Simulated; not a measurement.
# KTaO₃: electron bands

KTaO₃, cubic, space group Pm3̄m (No. 221), a = 3.988 Å. These bands were taken from a PBE calculation by the program (a plane-wave cutoff of 420 eV and 6 × 6 × 6 k-points). Dots are the computed points. Zero is the top of the valence band.

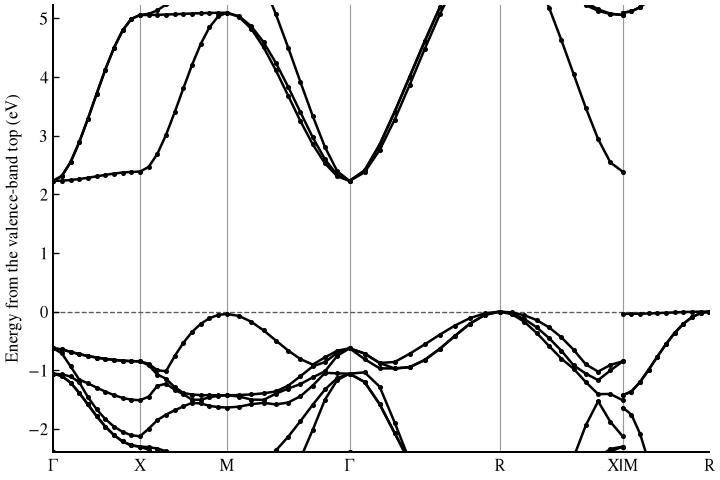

Along this path the valence-band top lies at R and the conduction-band bottom at Γ. The gap between them is 2.23 eV and indirect; the smallest vertical gap is 2.85 eV, at Γ. PBE as a rule gives too small a gap, so the measured one is probably larger. Spin–orbit coupling is left out; with Ta in the crystal it would split and shift some of these bands, gaps included.

```
point  highest filled (eV)  lowest empty (eV)  difference (eV)
    Γ                −0.63               2.23             2.85
    X                −0.85               2.39             3.23
    M                −0.04               5.10             5.14
    R                 0.00               6.51             6.51
```

Some of these levels lie outside the frame of the plot.

Run time: 27 s on 4 threads of AMD EPYC (Zen 3), shared host (SCF, optical response and bands, PBE, KTaO3, 5 atoms, k-mesh 6×6×6, cutoff 420 eV, dense mesh 8×8×8).
